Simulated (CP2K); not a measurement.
# N2 (nitrogen) at PM3

Aim: the vertical ionisation energy of N2 (nitrogen) at PM3, from 2 runs. 

Program for the calculation: CP2K 2026.2.

1 further run of the same task is left out (it didn't finish).

**What was measured.**

NIST CCCBDB quotes, for the gas: vertical ionisation energy 15.58 eV.

How close the calculation comes is told below.

### 1 The molecule

The species is N2 (2 atoms), meant as a singlet with charge 0. SMILES: `N#N`. Geometry: relaxed at PBE0-D4/def2-TZVP.

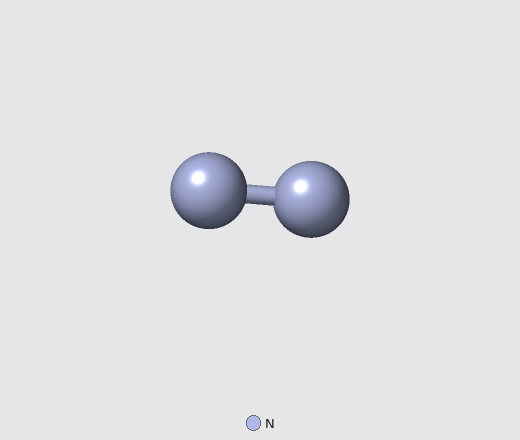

Viewed from a chosen angle; nitrogen light blue.

### 2 Energy and forces at PM3

Contents of molecule.xyz:

```xyz
2

N      0.465500    -0.150300     0.239800
N     -0.465500     0.150300    -0.239800
```

Contents of molecule.inp:

```
&global
   project_name molecule
   run_type ENERGY_FORCE
   print_level MEDIUM
&end global
&force_eval
   method QUICKSTEP
   &dft
      charge 0
      multiplicity 1
      # Quickstep
      &qs
         method PM3
         eps_default 1.0E-10
         &se
            &coulomb
               cutoff [angstrom] 50
               rc_range [angstrom] 0
            &end coulomb
            &exchange
               cutoff [angstrom] 50
               rc_range [angstrom] 0
            &end exchange
         &end se
      &end qs
      &poisson
         periodic NONE
         poisson_solver ANALYTIC
      &end poisson
      &scf
         scf_guess ATOMIC
         eps_scf 1.0E-06
         max_scf 40
         &ot ON
            minimizer DIIS
            preconditioner FULL_ALL
         &end ot
         &outer_scf
            eps_scf 1.0E-06
            max_scf 10
         &end outer_scf
      &end scf
      &print
         &moments
            periodic F
            reference COM
            max_moment 1
         &end moments
         &mo_cubes
            nlumo 3
            nhomo -1
            write_cube F
         &end mo_cubes
         &hirshfeld OFF
         &end hirshfeld
      &end print
   &end dft
   &subsys
      &cell
         abc [angstrom] 8.9 8.3 8.5
         periodic NONE
      &end cell
      &topology
         coord_file_name molecule.xyz
         coord_file_format XYZ
         &center_coordinates
         &end center_coordinates
      &end topology
   &end subsys
   # extra output
   &print
      &forces ON
      &end forces
   &end print
&end force_eval
```

On the command line:

```
$ OMP_NUM_THREADS=1 cp2k.psmp molecule.inp > molecule.out
```

Standard output:

```text
CP2K| version string:                                       CP2K version 2026.2
[...]
 GLOBAL| Method name                                                        CP2K
[...]
 GLOBAL| Run type                                                   ENERGY_FORCE
[...]
                             - Atoms:                                          2
[...]
                             - Spherical basis functions:                      8
[...]
 Number of electrons:                                                         10
[...]
     1 OT DIIS     0.15E+00    0.0     0.50577651       -10.3867502550 -1.04E+01
[...]
    21 OT DIIS     0.15E+00    0.0     0.00000046       -11.9163381188 -1.38E-10
  *** SCF run converged in    21 steps ***
  Core-core repulsion energy [eV]:                            241.90573485488585
  Core Hamiltonian energy [eV]:                              -519.87607155514650
  Two-electron integral energy [eV]:                          -92.57942803024322
  Electronic energy [eV]:                                    -566.16578557026810
  Total energy [eV]:                                         -324.26005071538225
  Atomic reference energy [eV]:                               325.02783778162808
  Heat of formation [kcal/mol]:                                17.70559176868612
[...]
 SE_DIPOLE| Moment [Debye]         -0.00000087       0.00000154      -0.00000252
 SE_DIPOLE| Derivative [a.u.]       0.00000000       0.00000000       0.00000000
 *** WARNING in qs_scf_post_se.F:140 :: Printing of MO cube files not ***
 *** implemented for Semi-Empirical method.                           ***
 ENERGY| Total FORCE_EVAL ( QS ) energy [hartree]            -11.916338118808467
 FORCES| Atomic forces [hartree/bohr]
 FORCES|   Atom     x               y               z               |f|
 FORCES|      1  2.55791289E-02 -8.25861613E-03  1.31765855E-02   2.99352465E-02
 FORCES|      2 -2.55791289E-02  8.25861613E-03 -1.31765855E-02   2.99352465E-02
 FORCES| Sum     0.00000000E+00  0.00000000E+00  0.00000000E+00
 FORCES| Total atomic force                                       0.00000000E+00
[...]
```

Run time: 0.68 s. Hardware: 1 thread of Arm Neoverse V1, shared host.

### 3 The doublet cation

molecule.xyz is that of step 2.

Contents of calc.inp:

```
&GLOBAL
    PROJECT calc
    RUN_TYPE ENERGY_FORCE
    PRINT_LEVEL MEDIUM
&END GLOBAL

&FORCE_EVAL
    METHOD Quickstep
    &DFT
        CHARGE 1
        MULTIPLICITY 2
        SPIN_POLARIZED T
        # Quickstep
        &QS
            METHOD PM3
            EPS_DEFAULT 1.0E-10
            &SE
                &COULOMB
                    CUTOFF [angstrom] 50
                    RC_RANGE [angstrom] 0
                &END COULOMB
                &EXCHANGE
                    CUTOFF [angstrom] 50
                    RC_RANGE [angstrom] 0
                &END EXCHANGE
            &END SE
        &END QS
        # isolated system
        &POISSON
            PERIODIC NONE
            POISSON_SOLVER ANALYTIC
        &END POISSON
        # self-consistent field
        &SCF
            SCF_GUESS ATOMIC
            EPS_SCF 1.0E-06
            MAX_SCF 150
            ADDED_MOS 4
            &DIAGONALIZATION
                ALGORITHM STANDARD
            &END DIAGONALIZATION
            &MIXING
                METHOD DIRECT_P_MIXING
                ALPHA 0.4
            &END MIXING
        &END SCF
        # extra output
        &PRINT
            &MOMENTS
                PERIODIC F
                REFERENCE COM
                MAX_MOMENT 1
            &END MOMENTS
            &MO ON
                ENERGIES T
                OCCUPATION_NUMBERS T
                NDIGITS 6
                &EACH
                    QS_SCF 0
                &END EACH
                ADD_LAST NUMERIC
            &END MO
            &HIRSHFELD OFF
            &END HIRSHFELD
        &END PRINT
    &END DFT
    # atoms, cell and kinds
    &SUBSYS
        &CELL
            ABC 8.9 8.3 8.5
            PERIODIC NONE
        &END CELL
        &TOPOLOGY
            COORD_FILE_NAME molecule.xyz
            COORD_FILE_FORMAT XYZ
            &CENTER_COORDINATES
            &END CENTER_COORDINATES
        &END TOPOLOGY
    &END SUBSYS
    &PRINT
        &FORCES ON
        &END FORCES
    &END PRINT
&END FORCE_EVAL
```

On the command line:

```
$ OMP_NUM_THREADS=1 cp2k.psmp -i calc.inp > calc.out 2>&1
```

Standard output:

```text
CP2K| version string:                                       CP2K version 2026.2
[...]
 GLOBAL| Method name                                                        CP2K
[...]
 GLOBAL| Run type                                                   ENERGY_FORCE
[...]
 *** WARNING in qs_environment.F:2210 :: More added MOs requested than     ***
 *** available. The full set of unoccupied MOs will be used. Use           ***
 *** 'ADDED_MOS -1' to always use all available MOs and to get rid of this ***
[...]
                             - Atoms:                                          2
[...]
                             - Spherical basis functions:                      8
[...]
 Number of electrons:                                                          5
[...]
     1 P_Mix/Diag. 0.40E+00    0.0     0.45806904        -9.0834978267 -9.08E+00
[...]
    12 DIIS/Diag.  0.85E-08    0.0     8.6675E-09       -11.4095507603 -1.21E-11
  *** SCF run converged in    12 steps ***
  Core-core repulsion energy [eV]:                            241.90573485488585
  Core Hamiltonian energy [eV]:                              -471.25122782306255
  Two-electron integral energy [eV]:                         -162.24834480114501
  Electronic energy [eV]:                                    -552.37540022363498
  Total energy [eV]:                                         -310.46966536874925
  Atomic reference energy [eV]:                               325.02783778162808
  Heat of formation [kcal/mol]:                               335.71945787121592
[...]
 SE_DIPOLE| Moment [Debye]         -0.00000000       0.00000000      -0.00000000
 SE_DIPOLE| Derivative [a.u.]       0.00000000       0.00000000       0.00000000
 ENERGY| Total FORCE_EVAL ( QS ) energy [hartree]            -11.409550760276559
 FORCES| Atomic forces [hartree/bohr]
 FORCES|   Atom     x               y               z               |f|
 FORCES|      1  1.36446162E-02 -4.40555493E-03  7.02895590E-03   1.59684278E-02
 FORCES|      2 -1.36446162E-02  4.40555493E-03 -7.02895590E-03   1.59684278E-02
 FORCES| Sum     0.00000000E+00  0.00000000E+00  0.00000000E+00
 FORCES| Total atomic force                                       0.00000000E+00
[...]
```

It took 0.26 s on 1 thread of Arm Neoverse V1, shared host.

### 4 Outcome

At PM3:

| quantity | value |
| --- | --- |
| singlet N2: total energy | -11.91634 Eh |
| singlet N2: dipole moment | 0.00 D |
| singlet N2: heat of formation at this unrelaxed shape | 17.7 kcal/mol |
| singlet N2: largest force on an atom | 1.539 eV/Å |
| doublet cation: total energy | -11.40955 Eh |
| doublet cation: HOMO energy (highest over α and β) | -21.79 eV |
| doublet cation: LUMO energy (lowest over α and β) | -13.78 eV |
| doublet cation: heat of formation at this unrelaxed shape | 335.7 kcal/mol |
| doublet cation: largest force on an atom | 0.821 eV/Å |
| vertical ionisation energy (to the doublet cation) | 13.790 eV |

In words: Removing an electron at fixed nuclei costs 13.79 eV (318 kcal/mol). The largest force (singlet N2) is 1.54 eV/Å: the shape isn't a stationary point for this species at this level. The measured vertical value is 15.58 eV (NIST CCCBDB): this level is 1.79 eV (11 %) too low.
